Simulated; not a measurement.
System: TiCl3, space group P-31m.

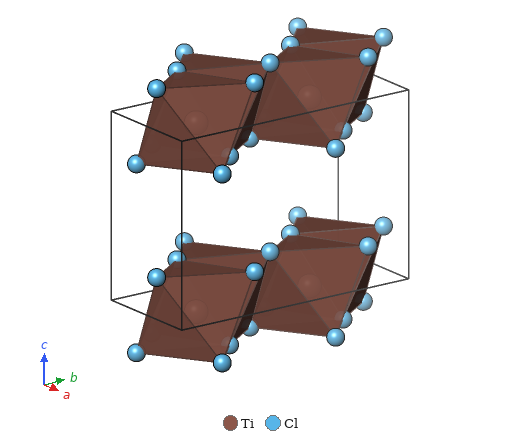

The structure (titanium brown, chlorine blue). Some periodic images of atoms are drawn too.

Symmetry: P-31m, No. 162, trigonal system. The conventional cell has a = 6.138 Å, b = 6.138 Å, c = 6.350 Å, α = 90.00°, β = 90.00°, γ = 120.00°. Nearest to Ti lie 6 Cl at 2.43 Å. Nearest to Cl lie 2 Ti at 2.43 Å. Farther neighbours and most contacts between anions are not listed.

```cif
data_structure
_symmetry_space_group_name_H-M 'P 1'
_symmetry_Int_Tables_number 1
_cell_length_a 6.1385
_cell_length_b 12.2770
_cell_length_c 6.3500
_cell_angle_alpha 90.000
_cell_angle_beta 90.000
_cell_angle_gamma 120.000
_cell_volume 414.44
loop_
_atom_site_label
_atom_site_type_symbol
_atom_site_fract_x
_atom_site_fract_y
_atom_site_fract_z
_atom_site_occupancy
Ti1 Ti 0.66667 0.16667 0.00000 1
Ti2 Ti 0.66667 0.66667 0.00000 1
Ti3 Ti 0.33333 0.33333 0.00000 1
Ti4 Ti 0.33333 0.83333 0.00000 1
Cl5 Cl 0.64304 0.32152 0.77807 1
Cl6 Cl 0.64304 0.82152 0.77807 1
Cl7 Cl 0.35696 0.17848 0.22193 1
Cl8 Cl 0.35696 0.67848 0.22193 1
Cl9 Cl 0.00000 0.17848 0.77807 1
Cl10 Cl 0.00000 0.67848 0.77807 1
Cl11 Cl 0.35696 0.00000 0.77807 1
Cl12 Cl 0.35696 0.50000 0.77807 1
Cl13 Cl 0.64304 0.00000 0.22193 1
Cl14 Cl 0.64304 0.50000 0.22193 1
Cl15 Cl 0.00000 0.32152 0.22193 1
Cl16 Cl 0.00000 0.82152 0.22193 1
```

Method: PBEsol with U = 3 eV on Ti d; plane-wave spin-polarised DFT, collinear, default PAW files, self-consistent single point. Run with cutoff 420 eV, 6×3×4 k-mesh, Fermi-Dirac occupations, smearing width 0.1 eV, search for lower states off, initial order antiferro q=(0,1/2,0) +--+, supercell matrix ([1, 0, 0], [0, 2, 0], [0, 0, 1]), start orbitals matrices of the lowest run so far, PAW set soft 2, starting moments on Ti, summing to 0 μB. Functional: PBEsol with U = 3 eV on Ti d. The cell is a computed entry of a database, at its computed volume; whether it is the phase that this substance takes at low temperature was not checked, so the results belong to this structure alone. The program's own search for lower states was off in the run that this rests on.

In doubt: warnings of the run leave room for a lower electronic state, so energies may not be the lowest and differences between runs may mislead.

**Question.** Give the site moment at this level of theory.

Opposed moments of equal size cancel, so the cell has no net moment. Symmetry leaves 3 kinds of site among the 16 atoms, and equivalent atoms carry values of equal size. Of the site moment by atom, the largest in size is 0.814 μB, on Ti1.

Site moment by atom:

| atom | site moment (μB) |
| --- | --- |
| Ti1 | 0.814 |
| Ti2 | -0.814 |
| Ti3 | -0.814 |
| Ti4 | 0.814 |
| Cl5 | -0.001 |
| Cl6 | 0.001 |
| Cl7 | 0.001 |
| Cl8 | -0.001 |
| Cl9 | 0.001 |
| Cl10 | -0.001 |
| Cl11 | -0.010 |
| Cl12 | 0.010 |
| Cl13 | -0.010 |
| Cl14 | 0.010 |
| Cl15 | -0.001 |
| Cl16 | 0.001 |

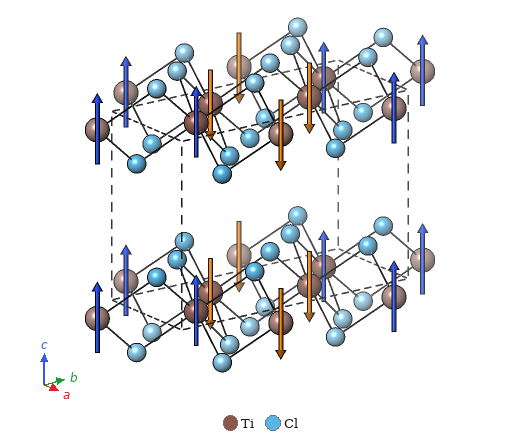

Site moment as arrows, the longest 0.814 μB. Up and down stand for the sign. Arrows give size and sign along the axis of quantisation, drawn up and down the page. The two directions have two colours.

Cost of the run (SCF, PBEsol+U, spin-polarised, TiCl3, 16 atoms, k-mesh 6×3×4, cutoff 420 eV): 1.7 min of wall time on 4 threads of Arm Neoverse V1, shared host.

[Logs and program files are shortened in this print: banners, set-up blocks, solver, clock and traceback lines can be left out without a mark of their own.]

[Logs are printed without paths, hosts, clocks, repeated set-up lines and the standing remarks that a program may print on its own settings, such as how far it seeks lower states.]

[Hosts, paths, dates, database ids (printed as entryN), source tags and the programs' standing remarks are cut or masked in the printed files.]

[Where a cell is said to come from a database of computed structures, the database is the Materials Project.]
